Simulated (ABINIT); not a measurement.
# Zone-centre vibrations of cubic BN

BN in the cubic space group F4̄3m, a = 3.582 Å. Zone-centre modes computed with LDA in ABINIT (a plane-wave cutoff of 1388 eV and 8 × 8 × 8 k-points), at the computed lattice constants. Each line is drawn with a width of 10 cm⁻¹, chosen for the plot; the lines are those of transverse modes, and the longitudinal ones of polar modes lie higher.

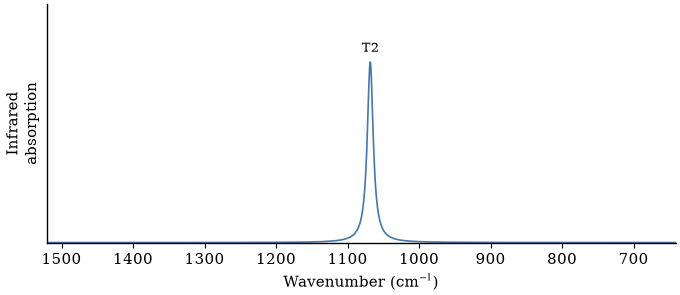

With two atoms in the primitive cell there are 3 optical modes. The two transverse ones lie at 1068.3 cm⁻¹; the longitudinal one is lifted by its electric field. The vibrations raise the dielectric constant from 4.51 (electrons alone) to 6.68. By the Lyddane–Sachs–Teller relation the longitudinal partner of the single infrared mode then lies at 1300 cm⁻¹.

Measured cost of this study's runs, whether or not they are used above (ABINIT, LDA, BN, 2 atoms, k-mesh 8×8×8, cutoff 51 Ha), on shared hosts:

| run | hardware | wall time |
| --- | --- | --- |
| single point | 4 MPI ranks of Intel Xeon at 2.70GHz | 6.9 s |
| zone-centre linear response | 4 MPI ranks of Intel Xeon at 2.70GHz | 4.4 min |
| zone-centre analysis | 1 thread of Intel Xeon at 2.70GHz | 0.74 s |

Each time is that of one step. Some steps read the files of earlier runs, which need not all be listed here.
